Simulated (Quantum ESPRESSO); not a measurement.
# C (Diamond): converging a phonon run, part 4 of 4

Wanted: convergence of the phonon frequencies of C (Diamond).

Quantum ESPRESSO 7.5; DFT LDA, scalar-relativistic, plane waves, PseudoDojo norm-conserving pseudopotentials.

So far. Step 17 (Linear response at Γ, k mesh 14×14×14): The highest optical mode lies at 1321.8 cm⁻¹, +0.0 from the run before. The relaxed cell has a = 3.537 Å (conventional setting).

### 19. Zone-centre response, k mesh 16×16×16

It starts from a fresh copy of the ground state of step 18.

ph.in reads:

```
phonons
 &inputph
    prefix='x',
    outdir='./tmp',
    fildyn='s.dyn',
    tr2_ph=1.0d-18,
    epsil=.true.,
 /
0.000000000000 0.000000000000 0.000000000000
```

Command:

```
$ OMP_NUM_THREADS=1 mpirun -n 4 ph.x -nk 4 -in ph.in > ph.out
```

Log:

```text
[banners, grids, parts of the stress and lines that vanish by symmetry left out]
[banner, memory and clock lines left out]
Program PHONON v.7.5

[...]
Exchange-correlation= PW
                           (   1   4   0   0   0   0   0)
[...]
kinetic-energy cut-off    =      90.0000  Ry
     charge density cut-off    =     360.0000  Ry
     convergence threshold     =      1.0E-18
[...]
Exchange-correlation= PW
                           (   1   4   0   0   0   0   0)
[...]
q = (   0.0000000   0.0000000   0.0000000 )
     49 Sym.Ops. (with q -> -q+G )
     G cutoff =  407.5023  (   8609 G-vectors)     FFT grid: ( 32, 32, 32)
     number of k points=   145
[...]
Mode symmetry, O_h (m-3m)  point group:
[...]
Dielectric constant
[...]
End of electric fields calculation
          Dielectric constant in cartesian axis
          (       5.704543252       0.000000000       0.000000000 )
[...]
Ey  (       -0.00000        0.00000       -0.00000 )
      Ez  (       -0.00000       -0.00000        0.00000 )
           atom    2  C     Mean Z*:        0.00000
      Ex  (        0.00000       -0.00000        0.00000 )
      Ey  (       -0.00000        0.00000        0.00000 )
      Ez  (        0.00000        0.00000        0.00000 )
          Effective charges Sum: Mean:        0.00000
[...]
Effective charges (d Force / dE) in cartesian axis with asr applied:
           atom    1  C     Mean Z*:       -0.00000
[...]
atom    2  C     Mean Z*:        0.00000
[...]
q = (    0.000000000   0.000000000   0.000000000 )
[...]
freq (    1) =      -0.037816 [THz] =      -1.261392 [cm-1]
     freq (    2) =      -0.037816 [THz] =      -1.261392 [cm-1]
     freq (    3) =      -0.037816 [THz] =      -1.261392 [cm-1]
     freq (    4) =      39.625936 [THz] =    1321.778965 [cm-1]
     freq (    5) =      39.625936 [THz] =    1321.778965 [cm-1]
     freq (    6) =      39.625936 [THz] =    1321.778965 [cm-1]
[...]
Mode symmetry, O_h (m-3m)  point group:
     freq (   1-   3) =         -1.3  [cm-1]   --> T_1u G_15  G_4- I
     freq (   4-   6) =       1321.8  [cm-1]   --> T_2g G_25' G_5+ R
```

It took 49 s on 4 MPI ranks of Arm Neoverse V1, shared host; 3.3 min of CPU time.

The highest optical mode lies at 1321.8 cm⁻¹, +0.0 from the run before.

### 20. The series together: k divisions

No sum rule. Series, by row:

```
k divisions (longest)  mode 1 (cm⁻¹)  mode 2 (cm⁻¹)  mode 3 (cm⁻¹)  mode 4 (cm⁻¹)  mode 5 (cm⁻¹)  mode 6 (cm⁻¹)  mean ε∞  pressure (GPa)  CPU time (s)
                    4           0.94           0.94           0.94           1350           1350           1350    7.215            1.07          21.5
                    6          -1.21          -1.21          -1.21           1325           1325           1325    5.991            0.05          32.7
                    8          -1.15          -1.15          -1.15           1322           1322           1322    5.759           -0.01            54
                   10          -1.14          -1.14          -1.14           1322           1322           1322    5.715           -0.02          75.7
                   12          -1.42          -1.42          -1.42           1322           1322           1322    5.706           -0.02         108.8
                   14          -1.24          -1.24          -1.24           1322           1322           1322    5.705           -0.02         153.4
                   16          -1.26          -1.26          -1.26           1322           1322           1322    5.705           -0.02           215
```

Shifts of the modes along the series. Table of frequency less that of the tightest run, optical mode 1 by k divisions:

```
k divisions  frequency less that of the tightest run, optical mode 1 (cm⁻¹)
       4.00                                                            28.4
       6.00                                                            2.87
       8.00                                                             0.3
      10.00                                                            0.03
      12.00                                                               0
      14.00                                                               0
      16.00                                                               0
```

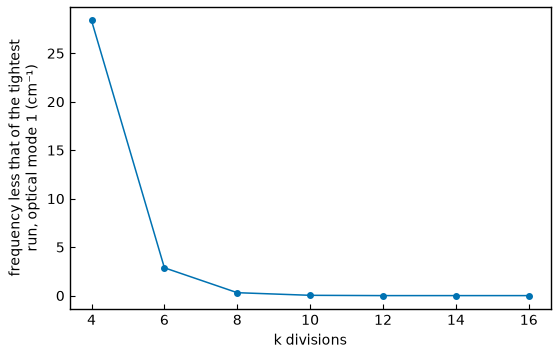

Frequency less that of the tightest run, optical mode 1, plotted against k divisions.

The optical modes lie up to 28.4 cm⁻¹ from the reference run of the series, and 0.00 cm⁻¹ in the run next to it. These are the frequencies of ph.x before the sum rule.

### 21. Summary of results

```json
{
  "space group after relaxation": "Fd-3m",
  "volume per atom": "5.53 Å³",
  "gap on the k-mesh": "4.22 eV",
  "highest optical zone-centre mode (no LO-TO term)": "1322 cm⁻¹",
  "mean high-frequency dielectric constant": "5.71",
  "imaginary optical modes at the zone centre (no q mesh in this session)": "none",
  "shift between the two tightest values of k divisions": "0 cm⁻¹"
}
```

In words: The step to the tightest k divisions moves no mode (acoustic ones at Γ apart) by more than 0.05 cm⁻¹, and from k divisions 8 on these modes hold within 1 cm⁻¹ of the tightest run. Over the series in k divisions the highest listed mode runs from 1321.8 to 1350.2 cm⁻¹ and the CPU time spans a factor of 10. At the LDA level the optical modes of C (Diamond) at the zone centre lie at 1322 cm⁻¹. These are harmonic frequencies at zero temperature: anharmonic shifts and linewidths and thermal expansion are left out.

Comparison with the measured values:

```
                                      quantity  measured  LDA PseudoDojo norm-conserving, Quantum ESPRESSO
                        lattice constant a (Å)     3.567                                    3.537 (-0.8 %)
Raman mode, first-order diamond Raman … (cm⁻¹)   1331.19                                     1322 (-0.7 %)
```

Measured values from pmc:9553866 (2022) and pmc:8537231 (2021).

**Verdict.** The lattice constant a is off by -0.8 %: fair agreement. The Raman mode is off by -0.7 %: good agreement. The grades are ours: good and fair within 0.7 and 1.5 % for the lattice constant a and 3 and 7 % for the Raman mode. 1 further measured lines are left out: they lack a usable label, or no computed mode of their label or degeneracy could be paired (by label, or within 15 % without labels). Zero-point motion and thermal expansion (measured at up to 300 K) are not in the computed lattice constants and Raman mode.

[Host names and launcher messages were left out of these logs when they were recorded.]

[Logs are printed without paths, hosts, clocks, repeated set-up lines and the standing remarks that a program may print on its own settings, such as how far it seeks lower states.]

[Hosts, paths, dates, database ids (printed as entryN), source tags and the programs' standing remarks are cut or masked in the printed files.]
